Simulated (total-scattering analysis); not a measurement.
# Liquid LiBr: structure factor

Liquid LiBr at 1400 K, in a periodic box of 600 atoms; classical molecular dynamics, Lennard-Jones and Coulomb ion parameters for SPC/E (Joung and Cheatham, J. Phys. Chem. B 112, 9020 (2008)), full charges. The density is 1.91 g/cm³. All curves are averages over 8.4 ps. How it was made: 600 atoms placed at random at 2.19 g/cm³, melted at 1800 K for 8 ps, cooled at 100 K/ps. Whether it lies above its melting point isn't tested.

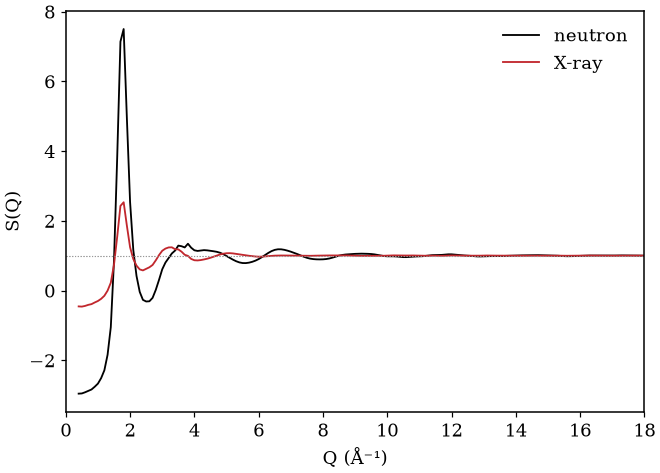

The X-ray curve is highest at Q = 1.76 Å⁻¹ (S ≈ 2.6), the neutron curve at 1.76 Å⁻¹ (S ≈ 7.9). The two differ because they weigh the pairs of atoms differently: Li–Br counts for 15 % with X-rays (at Q = 0, by the numbers of electrons) and −111 % with neutrons, Br–Br for 85 % and 195 %. Li scatters neutrons with a negative length, so its pairs with other elements enter the neutron curve upside down. A peak at 1.76 Å⁻¹, the first clear one of the X-ray curve, means a repeat length of 2π/1.76 = 3.57 Å. S(Q) may fall below zero in this (Faber–Ziman) form, because a smooth part from the difference between the atoms, ⟨f²⟩ − ⟨f⟩², is taken off first.

| pair | share for X-rays at Q = 0 (%) | share for neutrons (%) |
| --- | --- | --- |
| Br–Br | 84.8 | 195.2 |
| Li–Br | 14.5 | −111.0 |
| Li–Li | 0.6 | 15.8 |

Values given without a source come from calculations.

Measured cost: 19 s on 1 thread of Intel Xeon 6975P-C (Granite Rapids), shared host (LAMMPS, dynamics of 14125 steps in all, LiBr, 600 atoms).
